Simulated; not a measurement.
**ZnNH₄ (charge +1): single-point calculation**

System: ZnNH₄, charge +1, SMILES [NH3+][ZnH].
Method: RKS B3LYP-D4/def2-TZVPP.

The geometry is a minimum found at another level. The geometry comes from this level: PBE0-D4/def2-TZVP.

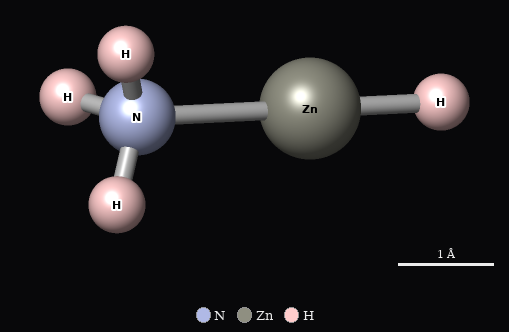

**Figure 1.** The input geometry (ball-and-stick view, seen at a tilt). Sticks mark near contacts.

Input
```yaml
crystal:
  periodic: [false, false, false]
  atoms:
    - {symbol: N, position_ang: [-0.034276, -0.604412, -0.388176]}
    - {symbol: Zn, position_ang: [0.060403, 1.064542, 0.683685]}
    - {symbol: H, position_ang: [0.819874, -1.158277, -0.319875]}
    - {symbol: H, position_ang: [-0.797722, -1.212953, -0.091815]}
    - {symbol: H, position_ang: [-0.180478, -0.420037, -1.380966]}
    - {symbol: H, position_ang: [0.132199, 2.331137, 1.497136]}
basis:
  gaussian: {orbitals: def2-TZVPP}
total_charge: 1
hamiltonian: {xc: {name: B3LYP}, dispersion: d4}
```

Hardware: 2 threads of AMD EPYC, 15 GiB of memory available, shared host.

Run as:
```bash
dft run in.yaml --threads 2 --pin off --events-out ev --progress --plain --max-ram 4352MiB
```

What the program printed
```
Functional definition: B3LYP
  name "B3LYP"
  cite "Stephens, Devlin, Chabalowski & Frisch, J. Phys. Chem. 98, 11623 (1994) doi:10.1021/j100096a001"
  cite "Becke, Phys. Rev. A 38, 3098 (1988) doi:10.1103/PhysRevA.38.3098"
  cite "Lee, Yang & Parr, Phys. Rev. B 37, 785 (1988) doi:10.1103/PhysRevB.37.785"
  cite "Vosko, Wilk & Nusair, Can. J. Phys. 58, 1200 (1980) doi:10.1139/p80-159"
  parameter a0 = 0.2
  parameter ax = 0.72
  parameter ac = 0.81
  exchange = (1 - a0 - ax)*slater_x + ax*b88_x + a0*exact_x
  correlation = (1 - ac)*vwn_rpa_c + ac*lyp_c
955 factors; their error is unknown
mean field evaluation 1: about -49954.7622 eV, gradient 9.9e1 eV
mean field evaluation 2: about -49932.6431 eV, gradient 1.4e2 eV
mean field evaluation 4: about -49970.5353 eV, gradient 1.7e1 eV
mean field evaluation 8: about -49970.8658 eV, gradient 2.2e-1 eV
mean field -49970.86584451 eV, -1836.3954483162 hartree, gradient 1.7e-5 eV, S^2 0.000000; 0 other end points of the search recorded, 0 dependent functions left out
reference -49970.86605577 eV, -1836.3954560798 hartree; 20, 20 occupied and 131, 131 virtual orbitals, 955 factors
Total energy: -49970.94244730 eV, -1836.3982634169 hartree
```

Summary

| quantity | value |
| --- | --- |
| outcome | converged |
| total energy | −49970.9424 eV |
| mean-field energy | −49970.8661 eV |
| dispersion energy | −0.0764 eV |
| SCF solution under orbital rotations | stable |
| wall time | 1.2 s (CPU time 2.3 s) |
| peak memory | 0.29 GiB |
